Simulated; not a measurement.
## Magnetic state of EuMg2Sb2 from several starts

A self-consistent run ends on one state, which hangs on the start. Several orders of EuMg2Sb2 are therefore started and their energies compared.

Method: PBE with U = 6 eV on Eu f; plane-wave spin-polarised DFT, collinear, PAW, self-consistent single point; PAW set soft_1.

**What experiment says.**

For EuMg2Sb2, trigonal CaAl2Si2-type (flux-grown single crystal, 1.8 K), “A-type antiferromagnetic order in semiconducting EuMg2Sb2 single crystals” (2022, arxiv:2204.05261) gives, by isothermal magnetization up to 5.5 T: moment (saturation moment per Eu, both field directions) 7 ± 0.5 μB [field-induced saturation moment above the critical fields, not the zero-field ordered …].

## Step 1: Set-up

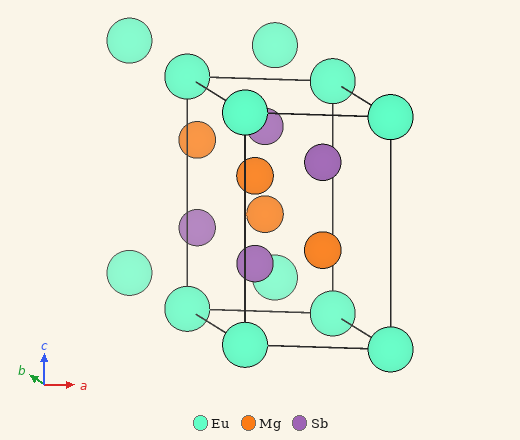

The cell as given, slightly off an axis (europium green, magnesium orange, antimony purple). 1×2×1 cells are drawn. Some periodic images of atoms are drawn too.

Structure file:

```cif
data_structure
_symmetry_space_group_name_H-M 'P 1'
_symmetry_Int_Tables_number 1
_cell_length_a 4.6950
_cell_length_b 4.6950
_cell_length_c 7.7240
_cell_angle_alpha 90.000
_cell_angle_beta 90.000
_cell_angle_gamma 120.000
_cell_volume 147.45
loop_
_atom_site_label
_atom_site_type_symbol
_atom_site_fract_x
_atom_site_fract_y
_atom_site_fract_z
_atom_site_occupancy
Eu1 Eu 0.00000 0.00000 0.00000 1
Mg2 Mg 0.33333 0.66667 0.63080 1
Mg3 Mg 0.66667 0.33333 0.36920 1
Sb4 Sb 0.66667 0.33333 0.74710 1
Sb5 Sb 0.33333 0.66667 0.25290 1
```

## Step 2: Run 1 (ferro +)

The first start has every moment pointing the same way.

input.yaml

```yaml
crystal:
  lattice:
    - [4.695, 0.0, 0.0]
    - [-2.3475, 4.0659892708, 0.0]
    - [0.0, 0.0, 7.724]
  atoms:
    - { symbol: Eu, position: [0.0, 0.0, 0.0], spin: 7.0 }
    - { symbol: Mg, position: [0.3333333333, 0.6666666667, 0.6308] }
    - { symbol: Mg, position: [0.6666666667, 0.3333333333, 0.3692] }
    - { symbol: Sb, position: [0.6666666667, 0.3333333333, 0.7471] }
    - { symbol: Sb, position: [0.3333333333, 0.6666666667, 0.2529] }
magnetization:
  spin_polarized: true
kpoints:
  mp_grid: { grid: [8, 8, 4] }
hamiltonian:
  xc: pbe
  hubbard:
    sites: [{ species: Eu, l: f, u_eff: 6.0 }]
    projectors: ortho-atomic
  pseudopotentials: { kind: paw, paw: { folder: soft_1 } }
scf:
  occupations: { method: fermi_dirac, width: 0.05 }
  lower_state_search: "off"
checkpoint:
  write: ground.run
  compress: false
  write_wavefunctions: false
  write_every: 100000
```

Run with:

```bash
> dft run input.yaml --threads 4 --pin off --max-ram 8192MiB --backend cpu --events-out ev --progress --plain --runs-dir out
```

Numbers of over 12 decimals in the logs are rounded to 6 here.

Log:

```text
Engine: dft, x86_64-unknown-linux-gnu
Pseudopotentials: kind: paw
Pseudopotential: Eu, paw, valence charge 17, recommended cutoff 420 eV (normal), soft_1/Eu.paw
Pseudopotential: Mg, paw, valence charge 10, recommended cutoff 420 eV (normal), soft_1/Mg.paw
Pseudopotential: Sb, paw, valence charge 15, recommended cutoff 420 eV (normal), soft_1/Sb.paw
Functional definition: PBE
  parameter kappa = 0.804
  parameter beta = 0.066725
  exchange = pbe_x(kappa = kappa, mu = beta*pi^2/3)
  correlation = pbe_c(beta = beta)
Crystal: 5 atoms, lattice volume = 147.450 Å³
Basis set: ecut = 420 eV, 2875 PW (Γ)
Bands: 45, of which v1, the nominal top of the filled ones, is band 34 counted from 1 (33 counted from 0)
Symmetry: 12 space group operations
Space group: P-3m1 (ITA 164), of the structure as read, at distance tolerance 5.3e-5 Å
Magnetic group: BNS 164.85 (UNI 1315), of the structure as read, at distance tolerance 5.3e-5 Å
k-points: 35 of 256
Non-local potential: Eu, projectors of the file, l = 0: 3, l = 1: 2, l = 2: 2, l = 3: 3
Non-local potential: Mg, projectors of the file, l = 0: 3, l = 1: 2, l = 2: 1
Non-local potential: Sb, projectors of the file, l = 0: 2, l = 1: 2, l = 2: 2, l = 3: 1
PAW form: soft (Blöchl's): semilocal exchange-correlation on the pseudo side does not see the compensation charge
PAW one-centre angular grid: Eu, 590 points (default); XC on 64 Gauss nodes
PAW one-centre angular grid: Mg, 110 points (default); XC on 64 Gauss nodes
PAW one-centre angular grid: Sb, 590 points (default); XC on 64 Gauss nodes
Initial density: superposition of atomic densities (chi_scale 0.1, normalization cell)
Starting moments: Σ|m| = 7 μB on 1 of 5 sites
Initial wavefunctions: pseudopotential atomic-orbital guess
Functional: x = pbe(κ = 0.804, μ = 0.219515), c = pbe(β = 0.066725)
SCF iter   1: F=—  HF=-25585.790642 eV  |F-HF|=—  |Δ(HF+E_count)|=         —  Δρ=1.53e-1 (↑1.53e-1 ↓1.12e-1)  dr2=4.89e0  dr2_m=2.37e1  M=7.000 μB ∫|m|=7.604 μB  β_m=1.00  ethr=3.10e-3  ⟨swp⟩=7.3  Hψ=13168  notcnv=0  defer=1
preconditioner: auto → Resta (q_TF=auto, 2.392 Å⁻¹)  ε∞=4.7  [insulator: Δε(μ)=0.432 eV  Ē_g=7.597 eV  σ=0.050 eV  W_gap=0.97  n_scr=34 (ndim 8)  ℏωp=14.7 eV  f_vac=0.007  D(μ)=0.01/eV (n_scr^D=0)  ε∞_Penn≈4.7]
spin=Collinear: Resta preconditioning applied to the charge; magnetization (m = ρ↑ − ρ↓) channel mixes plain (no charge-response kernel on spin).
SCF iter   2: F=—  HF=-25579.340026 eV  |F-HF|=—  |Δ(HF+E_count)|=    6.45e0  Δρ=2.78e-2 (↑2.78e-2 ↓1.31e-2)  dr2=1.53e0  dr2_m=4.20e-1  M=7.000 μB ∫|m|=7.351 μB  β_m=1.00  ethr=3.10e-3  ⟨swp⟩=3.0  Hψ=7442  notcnv=0  defer=294
SCF iter   3: F=—  HF=-25581.444538 eV  |F-HF|=—  |Δ(HF+E_count)|=    2.10e0  Δρ=6.42e-3 (↑6.42e-3 ↓4.92e-3)  dr2=2.88e-1  dr2_m=3.97e-3  M=7.000 μB ∫|m|=7.256 μB  β_m=1.00  ethr=2.29e-3  ⟨swp⟩=3.3  Hψ=5550  notcnv=0  defer=296
SCF iter   4: F=—  HF=-25584.196340 eV  |F-HF|=—  |Δ(HF+E_count)|=    2.75e0  Δρ=2.90e-3 (↑2.90e-3 ↓2.55e-3)  dr2=4.10e-2  dr2_m=5.80e-3  M=7.000 μB ∫|m|=7.224 μB  β_m=0.30  ethr=4.30e-4  ⟨swp⟩=3.6  Hψ=6067  notcnv=0  defer=303
SCF iter   5: F=—  HF=-25585.895580 eV  |F-HF|=—  |Δ(HF+E_count)|=    1.70e0  Δρ=3.24e-3 (↑1.23e-3 ↓3.24e-3)  dr2=8.10e-3  dr2_m=5.96e-3  M=7.000 μB ∫|m|=7.221 μB  β_m=0.30  ethr=6.12e-5  ⟨swp⟩=3.1  Hψ=6545  notcnv=0  defer=272
Mixer restart at iter 5: flushing history
spin-set hold released at iteration 5 (site moments contracting): the magnetisation degrees of freedom join the quasi-Newton model from the next iteration; the mixer history was flushed
SCF iter   6: F=—  HF=-25586.483266 eV  |F-HF|=—  |Δ(HF+E_count)|=   5.88e-1  Δρ=3.11e-3 (↑1.95e-3 ↓3.11e-3)  dr2=3.26e-3  dr2_m=8.21e-3  M=7.000 μB ∫|m|=7.214 μB  β_m=0.61  ethr=1.21e-5  ⟨swp⟩=2.4  Hψ=5272  notcnv=0  defer=272
SCF iter   7: F=—  HF=-25587.210071 eV  |F-HF|=—  |Δ(HF+E_count)|=   7.27e-1  Δρ=1.19e-3 (↑7.74e-4 ↓1.19e-3)  dr2=4.08e-4  dr2_m=1.24e-3  M=7.000 μB ∫|m|=7.206 μB  β_m=0.66  ethr=4.86e-6  ⟨swp⟩=3.5  Hψ=7157  notcnv=0  defer=268
SCF iter   8: F=—  HF=-25587.214308 eV  |F-HF|=—  |Δ(HF+E_count)|=   4.24e-3  Δρ=8.70e-4 (↑8.70e-4 ↓3.41e-4)  dr2=5.35e-4  dr2_m=4.68e-4  M=7.000 μB ∫|m|=7.205 μB  β_m=0.69  ethr=6.09e-7  ⟨swp⟩=2.6  Hψ=5738  notcnv=0  defer=268
SCF iter   9: F=—  HF=-25587.214300 eV  |F-HF|=—  |Δ(HF+E_count)|=   8.01e-6  Δρ=1.30e-4 (↑5.80e-5 ↓1.30e-4)  dr2=4.70e-5  dr2_m=6.95e-6  M=7.000 μB ∫|m|=7.207 μB  β_m=0.70  ethr=6.09e-7  ⟨swp⟩=2.0  Hψ=4859  notcnv=0  defer=268
SCF iter  10: F=—  HF=-25587.214325 eV  |F-HF|=—  |Δ(HF+E_count)|=   2.45e-5  Δρ=4.41e-5 (↑3.04e-5 ↓4.41e-5)  dr2=1.42e-5  dr2_m=3.87e-7  M=7.000 μB ∫|m|=7.207 μB  β_m=0.85  ethr=7.02e-8  ⟨swp⟩=2.0  Hψ=4206  notcnv=0  defer=268
SCF iter  11: F=—  HF=-25587.214341 eV  |F-HF|=—  |Δ(HF+E_count)|=   1.58e-5  Δρ=1.05e-5 (↑1.05e-5 ↓1.04e-5)  dr2=1.37e-6  dr2_m=3.11e-8  M=7.000 μB ∫|m|=7.207 μB  β_m=0.89  ethr=2.12e-8  ⟨swp⟩=2.0  Hψ=3700  notcnv=0  defer=268
SCF iter  12: F=-25587.214343 eV  HF=-25587.214343 eV  |F-HF|=8.10e-8  |Δ(HF+E_count)|=   2.05e-6  Δρ=2.83e-6 (↑2.49e-6 ↓2.83e-6)  dr2=6.52e-8  dr2_m=1.13e-9  M=7.000 μB ∫|m|=7.207 μB  ethr=1.49e-10  ⟨swp⟩=14.3  Hψ=16411  notcnv=0
SCF 1 converged in 12 iterations: F = -25587.214343 eV  dr2 = 6.52e-8
  greatest PAW one-centre occupation: 1.001 electrons in one spin orbital (limit 2), on the Eu atom at site 0 (counted from 0), in its partial waves of l = 0
SCF converged after 12 iterations
Magnetization: 7.0000 μB (37.0000 up, 30.0000 down)
Absolute magnetization: 7.2078 μB (∫|ρ↑−ρ↓|, with the PAW one-centre terms)
Spin contamination: 0.0128 ħ² per cell (⟨S²⟩ above its minimum at these occupations)
Per-site moments (μB) at R_I (Å): [(6.950024, 1.378234), (-0.00782788, 1.177947), (-0.00782788, 1.177947), (-0.022990, 1.177947), (-0.022990, 1.177947)]
Free energy (F): -25587.214343 eV
Harris-Foulkes:  -25587.214343 eV  (|F-HF|=8.10e-8)
Internal energy: -25587.214288 eV  (E = F + TS)
E sigma→0 (E₀):  -25587.214315 eV
Entropy (-TS):   -0.000055 eV (-0.011 meV/atom)
Fermi energy:    8.233462 eV
--- Per-component energies (eV) ---
  E_band       = -1105.589869
  E_kinetic    = 759.511460
  E_local      = -9141.718704  (includes V_loc(G=0)·N_el)
  E_nonlocal   = 1857.259916
  E_hartree    = 3514.040050
  E_xc         = -395.147357
  E_vxc        = -418.707238  (∫ρ·V_xc dr)
  E_hubbard    = 0.116003  (on-site DFT+U / exact-exchange correction)
  E_vhub       = -20.697246  (the Hubbard potential's part of the band-sum identity)
  E_paw        = -16167.555176  (= ΣΔE_a)
  E_vpaw       = -1169.316022  (= ΣTr[D̂ρ^β])
  E_aug_tail   = -0.000062  (compensation charges beyond the density's cutoff)
  E_ewald      = -6013.720419
  E_smearing   = -0.000055  (= −TS)
  E_closure    = 0.000000  (closes the sum)
  Σ components = -25587.214343   (vs F -25587.214343, Δ=0.00e0)
Occupation matrices written to <dir>
```

It took 17 s on 4 threads of Intel Xeon Platinum 8259CL at 2.50GHz (Skylake/Cascade Lake), shared host; peak memory 0.79 GiB; 48 s of CPU time.

Reading the cycles: dr2 is the Hartree energy of the density residual (eV), the measure of convergence; HF is the Harris–Foulkes estimate of the energy, which meets the free energy F at convergence.

Site moment by atom:

```csv
atom,site moment (μB)
Eu1,6.95
Mg2,-0.01
Mg3,-0.01
Sb4,-0.02
Sb5,-0.02
```

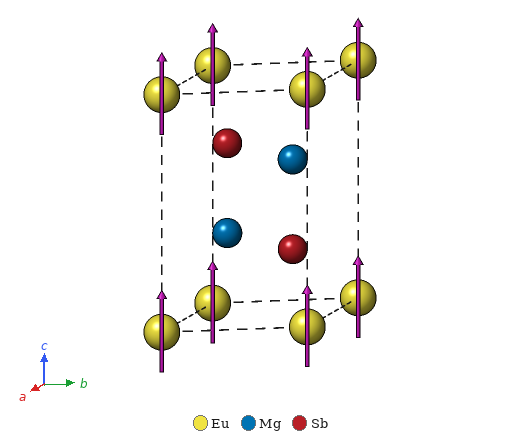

Site moment as arrows, the longest 6.95 μB. Up and down stand for the sign. Arrows give size and sign along the axis of quantisation, drawn up and down the page. Some periodic images of atoms are drawn too.

The run ends ferromagnetic, with moments up to 6.95 μB.

## Step 3: Run 2 (antiferro q=(0,1/2,0) +−)

Wavevectors q are in fractions of the reciprocal vectors of the first cell as typed.

Now an order with opposed moments, at the same cutoff and smearing.

This order needs a doubled cell of 10 atoms.

input.yaml, the sections that differ from step 2:

```yaml
crystal:
  lattice:
    - [4.695, 0.0, 0.0]
    - [-4.695, 8.1319785416, 0.0]
    - [0.0, 0.0, 7.724]
  atoms:
    - { symbol: Eu, position: [0.0, 0.0, 0.0], spin: 7.0 }
    - { symbol: Eu, position: [0.0, 0.5, 0.0], spin: -7.0 }
    - { symbol: Mg, position: [0.3333333333, 0.3333333334, 0.6308] }
    - { symbol: Mg, position: [0.3333333333, 0.8333333333, 0.6308] }
    - { symbol: Mg, position: [0.6666666667, 0.1666666666, 0.3692] }
    - { symbol: Mg, position: [0.6666666667, 0.6666666666, 0.3692] }
    - { symbol: Sb, position: [0.6666666667, 0.1666666666, 0.7471] }
    - { symbol: Sb, position: [0.6666666667, 0.6666666666, 0.7471] }
    - { symbol: Sb, position: [0.3333333333, 0.3333333334, 0.2529] }
    - { symbol: Sb, position: [0.3333333333, 0.8333333333, 0.2529] }
kpoints:
  mp_grid: { grid: [8, 4, 4] }
# magnetization, hamiltonian, scf, checkpoint: as in step 2
```

Log:

```text
[...]
Crystal: 10 atoms, lattice volume = 294.900 Å³
Basis set: ecut = 420 eV, 5761 PW (Γ)
Bands: 89, of which v1, the nominal top of the filled ones, is band 67 counted from 1 (66 counted from 0)
Symmetry: 4 space group operations
[...]
k-points: 46 of 128
[...]
Starting moments: Σ|m| = 14 μB on 2 of 10 sites
Starting magnetic order: antiferromagnet; a translation exchanges its spin sublattices: spin-degenerate at every k-point
[...]
WARN: the translation (0, 0.5, 0) carries every atom to within crystal.symmetry.tolerance of an atom of its element with the starting moment reversed, but both spin channels are solved: site 2 translated lies 7.07e-11 (fractional; 4.07e-10 Å) from site 3 (counted from 0 in this solve's list of atoms, which can differ from the deck's where the deck declares a space group, asks for a supercell or sets defects), and one [...]
SCF iter   1: F=—  HF=-51171.673758 eV  |F-HF|=—  |Δ(HF+E_count)|=         —  Δρ=1.35e-1 (↑1.35e-1 ↓1.35e-1)  dr2=9.85e0  dr2_m=4.73e1  M=-0.000 μB ∫|m|=15.008 μB  β_m=1.00  ethr=3.10e-3  ⟨swp⟩=6.0  Hψ=32861  notcnv=0  defer=47
[...]
SCF iter  13: F=-51174.428399 eV  HF=-51174.428399 eV  |F-HF|=1.62e-9  |Δ(HF+E_count)|=   2.25e-7  Δρ=1.13e-6 (↑1.13e-6 ↓9.43e-7)  dr2=1.37e-8  dr2_m=1.04e-9  M=0.000 μB ∫|m|=14.353 μB  ethr=7.46e-11  ⟨swp⟩=3.4  Hψ=16822  notcnv=0
SCF 1 converged in 13 iterations: F = -51174.428399 eV  dr2 = 1.37e-8
[...]
SCF converged after 13 iterations
Magnetization: 0.0000 μB (67.0000 up, 67.0000 down)
Absolute magnetization: 14.3549 μB (∫|ρ↑−ρ↓|, with the PAW one-centre terms)
[...]
Per-site moments (μB) at R_I (Å): [(6.953062, 1.378234), (-6.953060, 1.378234), (-0.00388317, 1.177947), (0.00388308, 1.177947), (0.00388308, 1.177947), (-0.00388317, 1.177947), (-0.00479227, 1.177947), (0.00479222, 1.177947), (0.00479222, 1.177947), (-0.00479227, 1.177947)]
Free energy (F): -51174.428399 eV
[...]
Internal energy: -51174.428358 eV  (E = F + TS)
E sigma→0 (E₀):  -51174.428379 eV
Entropy (-TS):   -0.000040 eV (-0.004 meV/atom)
Fermi energy:    8.241555 eV
[...]
Occupation matrices written to <dir>
```

The job ended after 64 s (4 threads; peak memory 2.3 GiB).

Site moment by atom:

```csv
atom,site moment (μB)
Eu1,6.95
Eu2,-6.95
Mg3,0.00
Mg4,0.00
Mg5,0.00
Mg6,0.00
Sb7,0.00
Sb8,0.00
Sb9,0.00
Sb10,0.00
```

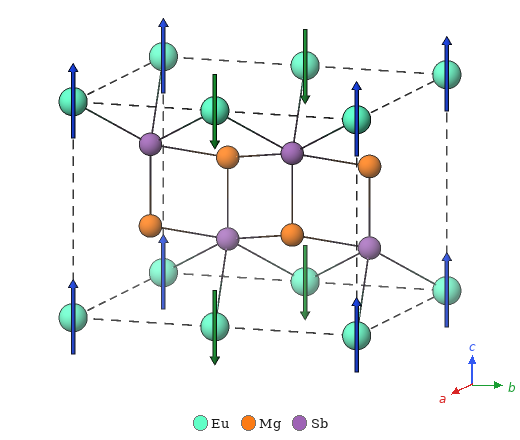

Site moment as arrows, the longest 6.95 μB. Up and down stand for the sign. Arrows give size and sign along the axis of quantisation, drawn up and down the page. The two directions have two colours. Bonds to atoms that aren't drawn are left out. Some periodic images of atoms are drawn too.

The run ends antiferromagnetic, with moments up to 6.95 μB.

## Step 4: Energies of the orders

Lowest of the starts tried; no proof of the ground state. Ranking, by row:

```csv
typed order,final state,order kept,energy over the lowest (meV an atom),energy (meV a magnetic atom),largest moment (μB),net moment (μB a cell),atoms
ferro +,ferromagnetic,yes,0,0,6.95,7,5
"antiferro q=(0,1/2,0) +-",antiferromagnetic,yes,0.029,0.144,6.953,0,10
```

## Step 5: Results

| Property | Result |
| --- | --- |
| lowest state found | ferromagnetic (typed ferro +) |
| largest site moment in that state | 6.95 μB |
| net moment a cell in that state | 7 μB |
| next state | antiferromagnetic, 0.144 meV a magnetic atom higher |

In words: Of the runs that finished, the ferromagnetic state from the start «ferro +» lies lowest, with moments up to 6.95 μB, 0.14 meV a magnetic atom below the next, an antiferromagnetic state. The two lowest states lie so close that the mesh, the functional or spin–orbit coupling could swap them. The moments on Eu change by no more than 1 % between the orders, so they keep their size.

**Limits.** Only 2 distinct collinear end states were compared; further patterns, canted and longer-period orders are not in the ranking. Computed site moments are spin alone, and a bulk measurement is set against the net moment of the parallel state; measured ones hold the orbital part as well. The cell is a database entry; whether it is the phase that this substance takes at low temperature was not checked, so the results belong to this structure alone. The program's own search for lower states was off in the run that this rests on. The 4f shell is half filled, so it carries no orbital moment to first order.

Computed beside measured:

| quantity | measured | PBE with U = 6 eV on Eu f |
| --- | --- | --- |
| moment (net of the parallel state, a Eu) (μB) | 7 | 7.00 (+0.0 %) |

Measured values from arxiv:2204.05261 (2022).

How well it matches: The moment matches within 0.05 %. No cell relaxation is part of this session.

[Logs and program files are shortened in this print: banners, set-up blocks, solver, clock and traceback lines can be left out without a mark of their own.]

[Logs are printed without paths, hosts, clocks, repeated set-up lines and the standing remarks that a program may print on its own settings, such as how far it seeks lower states.]

[Hosts, paths, dates, database ids (printed as entryN), source tags and the programs' standing remarks are cut or masked in the printed files.]

[Where a cell is said to come from a database of computed structures, the database is the Materials Project.]
